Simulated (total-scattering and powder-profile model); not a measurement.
# How small crystallites broaden the lines of Li₄Ca₃Si₂N₆

Li₄Ca₃Si₂N₆ (space group C2/m, No. 12), with a = 5.819 Å, b = 9.755 Å, c = 5.999 Å and β = 90.5° (computed by DFT). The lines were simulated for Cu Kα₁ and Kα₂ radiation with everything equal but the crystallites: large ones, ones of 50 nm and 20 nm, and ones with a microstrain of 0.1 %. The left panel shows the shape that the simulation gives one line, without its neighbours; the right one shows the widths of all lines. All widths are those of the Kα₁ line alone; the Kα₂ line beside it widens the peak that is measured.

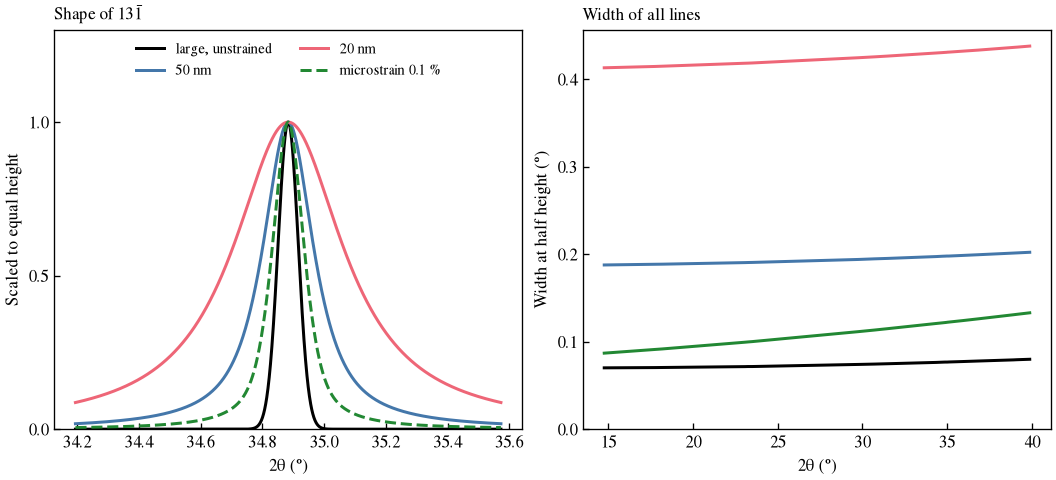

(131̄) at 34.9° is 0.077° wide for large, unstrained crystallites, which is the instrument's share, and 0.431° for crystallites of 20 nm. Scherrer's formula D = 0.9λ/(β cos θ), with the difference of 0.354° as β, gives 24 nm against the 20 nm put in; the two widths don't simply add, since the instrument's part is Gaussian and that of the size Lorentzian. Microstrain, a spread of the lattice constants, broadens lines by 4ε tan θ and so acts most at high angles (0.087° to 0.133° wide over this range at 0.1 %), while the size broadens them by 1/cos θ, nearly evenly at low angles. That difference tells the two apart. Whether Li₄Ca₃Si₂N₆ takes this structure at room conditions isn't tested here.
